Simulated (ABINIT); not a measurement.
# MgO (P6_3mc): G0W0 with ABINIT, start to end, part 3 of 3

How does a plane-wave GW calculation on MgO (P6_3mc) run from the first input to the gap?

ABINIT 10.8.3; PBEsol and many-body steps on it, plane waves. Known limits of the many-body steps: not at the basis limit; coarse k mesh.

So far. Step 3 (Bands along the symmetry lines): The gap is 3.365 eV, as in the run before at this level. Step 4 (Empty states on the mesh, 3×3×2 mesh, 79 bands): On this mesh the gap is 3.365 eV.

**5. Screening, 3×3×2 mesh, 73 bands, screening to 130.6 eV**

The RPA dielectric matrix is built and inverted for each q.

This step: RPA screening on PBEsol, plane waves, norm-conserving pseudopotentials.

File run.abi:

```
acell 3*1.0 Angstrom
rprim 
  3.307786986490 0.000000000027 0.000000000000
  -1.653893493269 2.864627560595 0.000000000000
  0.000000000000 0.000000000000 4.982881670000
ntypat 2
znucl 12 8
natom 4
typat 1 1 2 2
xred 
  0.333333333333 0.666666666667 0.002159740000
  0.666666666667 0.333333333333 0.502159740000
  0.333333333333 0.666666666667 0.402440260000
  0.666666666667 0.333333333333 0.902440260000
pp_dirpath "pseudos"
pseudos "Mg.upf, O.upf"
ecut 38
ngkpt 3 3 2
nshiftk 1
shiftk 0 0 0
kptopt 1
chksymbreak 0
istwfk *1
occopt 1
irdwfk 1
optdriver 3
nband 73
ecuteps 4.8
inclvkb 2
awtr 1
symchi 1
indata_prefix "in"
outdata_prefix "out"
tmpdata_prefix "tmp"
```

The run is started by

```console
OMP_NUM_THREADS=1 mpirun -n 4 abinit run.abi > log
```

Numbers of over 12 decimals in the logs are rounded to 6 here.

The log of the run:

```text
.Version 10.8.3 of ABINIT. v10.8.2 released Aug 2026.

 Symmetries : space group P6_3 m c (#186); Bravais hP (primitive hexag.)
[... echo of the input left out ...]
== DATASET  1 ==================================================================
-   mpi_nproc: 4, omp_nthreads: 1 (-1 if OMP is not activated)

--- !DatasetInfo
iteration_state: {dtset: 1, }
dimensions: {natom: 4, nkpt: 6, mband: 73, nsppol: 1, nspinor: 1, nspden: 1, mpw: 3588, }
cutoff_energies: {ecut:  38.0, pawecutdg:  -1.0, }
electrons: {nelect:   3.20000000E+01, charge:   0.00000000E+00, occopt:   1.00000000E+00, tsmear:   1.00000000E-02, }

 SCREENING: Calculation of the susceptibility and dielectric matrices

 Based on a program developped by R.W. Godby, V. Olevano, G. Onida, and L. Reining.
 Incorporated in ABINIT by V. Olevano, G.-M. Rignanese, and M. Torrent.
.Using double precision arithmetic ; gwpc =  8

[... cell and pseudopotentials left out ...]
--------------------------------------------------------------------------------

 ==== K-mesh for the wavefunctions ====
 Number of points in the irreducible wedge :     6
[... list of points left out ...]
 Together with 12 symmetry operations and time-reversal symmetry
 yields    18 points in the full Brillouin Zone.

 ==== Q-mesh for the screening function ====
 Number of points in the irreducible wedge :     6
[... list of points left out ...]
 Together with 12 symmetry operations and time-reversal symmetry
 yields    18 points in the full Brillouin Zone.

 setmesh: FFT mesh size selected  =    24x   24x   36
          total number of points  =        20736

 vcoul_init : cutoff-mode = AUXILIARY_FUNCTION
 q-points for optical limit:   1
     1)      0.000010    0.000020    0.000030

- screening: taking advantage of time-reversal symmetry
- Maximum band index for partially occupied states nbvw = 16
- Remaining bands to be divided among processors   nbcw = 57
- Number of bands treated by each node ~14

 Number of electrons calculated from density =   32.0000; Expected =   32.0000
 average of density, n =  0.100431
 r_s =    1.3346
 omega_plasma =   30.5696 [eV]

 calculating chi0 at frequencies [eV] :
  1    0.000000E+00    0.000000E+00
  2    0.000000E+00    3.056956E+01

--------------------------------------------------------------------------------
  q-point number  1        q = ( 0.000000, 0.000000, 0.000000) [r.l.u.]
--------------------------------------------------------------------------------
[... chi0 elements left out ...]
 For q-point:  0.000010 0.000020 0.000030
  dielectric constant =   3.1589
  dielectric constant without local fields =   3.3918

  Average fulfillment of the sum rule on Im[epsilon] for q-point    1 :     42.54  [%]
[... wings left out ...]
  q-point number  2        q = ( 0.333333, 0.000000, 0.000000) [r.l.u.]
--------------------------------------------------------------------------------
[... chi0 elements left out ...]
  Average fulfillment of the sum rule on Im[epsilon] for q-point    2 :     48.48  [%]

 [... 4 further q-points ...]
```

It took 8.7 s on 4 MPI ranks of Arm Neoverse V1, shared host; peak memory 0.54 GiB; 35 s of CPU time.

Numbers from this step:

- ε∞ with local fields, on this mesh, along the program's q direction: 3.159
- the same without local fields: 3.392
- plasma frequency: 30.57 eV
- plane waves in the screening matrix: 159

Local fields lower ε∞ by 7 %. On a Γ-centred mesh this coarse the value itself is usually too large, while a short band sum pulls it down.

**6. Self-energy, 3×3×2 mesh, 73 bands, screening to 130.6 eV**

The self-energy is evaluated for the states that the input lists, and the levels follow from it, in one-shot runs by the linearised quasiparticle equation.

This step: G0W0 on PBEsol, plane waves, norm-conserving pseudopotentials.

run.abi: that of step 5 with these lines changed.

```diff
@@ -25,8 +25,15 @@
 irdwfk 1
-optdriver 3
+optdriver 4
 nband 73
+gwcalctyp 0
+ecutsigx 38
+symsigma 1
+nkptgw 1
+kptgw 
+  0.0000000000 0.0000000000 0.0000000000
+bdgw 
+  14 18
 ecuteps 4.8
-inclvkb 2
-awtr 1
-symchi 1
+irdscr 1
+ppmodel 1
 indata_prefix "in"
```

The log of the run:

```text
.Version 10.8.3 of ABINIT. v10.8.2 released Aug 2026.

 Symmetries : space group P6_3 m c (#186); Bravais hP (primitive hexag.)
[... echo of the input left out ...]
== DATASET  1 ==================================================================
-   mpi_nproc: 4, omp_nthreads: 1 (-1 if OMP is not activated)

--- !DatasetInfo
iteration_state: {dtset: 1, }
dimensions: {natom: 4, nkpt: 6, mband: 73, nsppol: 1, nspinor: 1, nspden: 1, mpw: 3588, }
cutoff_energies: {ecut:  38.0, pawecutdg:  -1.0, }
electrons: {nelect:   3.20000000E+01, charge:   0.00000000E+00, occopt:   1.00000000E+00, tsmear:   1.00000000E-02, }

 SIGMA: Calculation of the GW corrections

 Based on a program developped by R.W. Godby, V. Olevano, G. Onida, and L. Reining.
 Incorporated in ABINIT by V. Olevano, G.-M. Rignanese, and M. Torrent.
.Using double precision arithmetic ; gwpc =  8

[... cell and pseudopotentials left out ...]
--------------------------------------------------------------------------------

 ==== K-mesh for the wavefunctions ====
 Number of points in the irreducible wedge :     6
[... list of points left out ...]
 Together with 12 symmetry operations and time-reversal symmetry
 yields    18 points in the full Brillouin Zone.

 ==== Q-mesh for screening function ====
 Number of points in the irreducible wedge :     6
[... list of points left out ...]
 Together with 12 symmetry operations and time-reversal symmetry
 yields    18 points in the full Brillouin Zone.

 vcoul_init : cutoff-mode = AUXILIARY_FUNCTION
 q-points for optical limit:   1
     1)      0.000010    0.000020    0.000030
 setmesh: FFT mesh size selected  =    32x   32x   54
          total number of points  =        55296

 Number of electrons calculated from density =   32.0000; Expected =   32.0000
 average of density, n =  0.100431
 r_s =    1.3346
 omega_plasma =   30.5696 [eV]

 === KS Band Gaps ===
  >>>> For spin  1
   Minimum direct gap =   3.3649 [eV], located at k-point      :   0.0000  0.0000  0.0000
   Fundamental gap    =   3.3649 [eV], Top of valence bands at :   0.0000  0.0000  0.0000
                                       Bottom of conduction at :   0.0000  0.0000  0.0000
 SIGMA fundamental parameters:
 PLASMON POLE MODEL  1
 number of plane-waves for SigmaX                 3549
 number of plane-waves for SigmaC and W            159
 number of plane-waves for wavefunctions          3549
 number of bands                                    73
 number of independent spin polarizations            1
 number of spinorial components                      1
 number of k-points in IBZ                           6
 number of q-points in IBZ                           6
 number of symmetry operations                      12
 number of k-points in BZ                           18
 number of q-points in BZ                           18
 number of frequencies for dSigma/dE                 9
 frequency step for dSigma/dE [eV]                0.25
 number of omega for Sigma on real axis              0
 max omega for Sigma on real axis  [eV]           0.00
 zcut for avoiding poles [eV]                     0.10

 EPSILON^-1 parameters (SCR file):
 dimension of the eps^-1 matrix on file            159
 dimension of the eps^-1 matrix used               159
 number of plane-waves for wavefunctions          3549
 number of bands                                    73
 number of q-points in IBZ                           6
 number of frequencies                               2
 number of real frequencies                          1
 number of imag frequencies                          1

 matrix elements of self-energy operator (all in [eV])

 Perturbative Calculation

--- !SelfEnergy_ee
iteration_state: {dtset: 1, }
kpoint     : [   0.000,    0.000,    0.000, ]
spin       : 1
KS_gap     :    3.365
QP_gap     :    5.309
Delta_QP_KS:    1.944
data: !SigmaeeData |
     Band     E0 <VxcDFT>   SigX SigC(E0)      Z dSigC/dE  Sig(E)    E-E0       E
       14   1.814 -19.089 -24.713   4.408   0.789  -0.267 -20.049  -0.959   0.855
       15   1.814 -19.089 -24.713   4.408   0.789  -0.267 -20.049  -0.959   0.855
       16   2.259 -19.448 -24.889   4.346   0.792  -0.262 -20.316  -0.868   1.391
       17   5.624 -10.879  -6.575  -3.042   0.853  -0.172  -9.802   1.076   6.700
       18  10.677 -10.754  -5.463  -3.606   0.854  -0.171  -9.315   1.439  12.116

== END DATASET(S) ==============================================================
================================================================================

 -outvars: echo values of variables after computation  --------
           etotal      0.0000000000E+00
            nband          73
             nkpt           6
          spgroup         186
 [... the other variables as echoed above ...]

 Calculation completed.
```

The job ended after 3.1 s (4 MPI ranks; peak memory 0.31 GiB; 12 s of CPU time).

This step gave:

- G0W0 gap on the points computed: 5.309 eV
- starting gap on the mesh: 3.365 eV
- k of the valence top: 0, 0, 0
- k of the conduction bottom: 0, 0, 0
- Z at the valence top: 0.792
- Z at the conduction bottom: 0.853
- least direct G0W0 gap on the computed points: 5.309 eV

The gap on the mesh goes from 3.36 eV to 5.31 eV, a correction of +1.94 eV.

Limits: finite bands, cutoff and mesh; coarse k mesh. v1 is the top filled band, c1 the lowest empty one. Levels before and after the correction, in eV, zero at the valence-band top of each column:

```csv
,conduction bottom,valence top
Kohn-Sham,3.36,0.00
G0W0,5.31,0.00
```

```csv
,level,energy (eV)
Kohn-Sham,Γ v3-v2,-0.445
Kohn-Sham,Γ v1,0.000
Kohn-Sham,Γ c1,3.365
Kohn-Sham,Γ c2,8.419
G0W0,Γ v3-v2,-0.536
G0W0,Γ v1,0.000
G0W0,Γ c1,5.309
G0W0,Γ c2,10.725
```

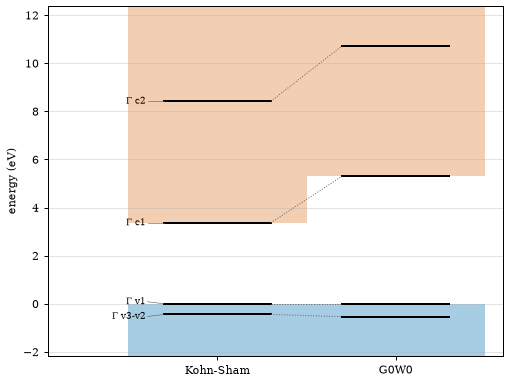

Levels before and after the correction. Shaded: valence and conduction bands.

**7. Where the time went**

Times are wall times on 4 MPI ranks of Arm Neoverse V1, shared host, good to a factor of about two.

```csv
step,time,share,memory (GiB)
ground state,17 s,28 %,0.31
bands along the symmetry lines,20 s,32 %,0.34
empty states on the mesh,13 s,21 %,0.28
screening,8.7 s,14 %,0.54
self-energy,3.1 s,5 %,0.31
```

**8. Summary of results**

| Quantity | Value |
| --- | --- |
| PBEsol gap | 3.36 eV, direct |
| G0W0 gap on the mesh | 5.31 eV |
| GW settings | 3×3×2 mesh, 73 bands, screening to 130.6 eV, Godby-Needs plasmon pole |
| known limits | not at the basis limit; coarse k mesh |

What this shows: G0W0 moves the gap on the mesh from 3.36 eV to 5.31 eV (+1.94 eV), with Z of 0.79 and 0.85 at the edges. Local fields lower the RPA ε∞ on this mesh from 3.39 to 3.16; a Γ-centred mesh this coarse tends to raise both, most where the direct gap is narrow, while a short band sum lowers them. Only 1 of the mesh's irreducible points was corrected, so a valley elsewhere could overtake. Bands and cutoff are finite, so the gap is not at the basis limit. The miss can reach some tenths of an eV and take either sign; the mesh is an error of its own. In the G0W0 run levels were corrected at 1 k point alone, so a gap called «on the mesh» is the least over those, and an edge elsewhere would be missed. The 3×3×2 mesh is coarse for this cell, which bears on the long-range parts of exchange and screening.

[Paths, hosts, dates, memory and timing lines, banners, echoed tables and standing remarks are left out of the program output.]

[Logs are printed without paths, hosts, clocks, repeated set-up lines and the standing remarks that a program may print on its own settings, such as how far it seeks lower states.]

[Runs of the session that timed out or met a known fault of the program may be left out.]

[Hosts, paths, dates, database ids (printed as entryN), source tags and the programs' standing remarks are cut or masked in the printed files.]

[G0W0 gaps are taken among the corrected bands and points alone; a level outside them can change the order at an edge.]

[Where the unnamed code stands beside ABINIT at settings called matched, ABINIT's density can come from a denser mesh and the files from another edition; pairs whose starting gaps differed by over 0.03 eV were left out, so agreement reads better than it is.]
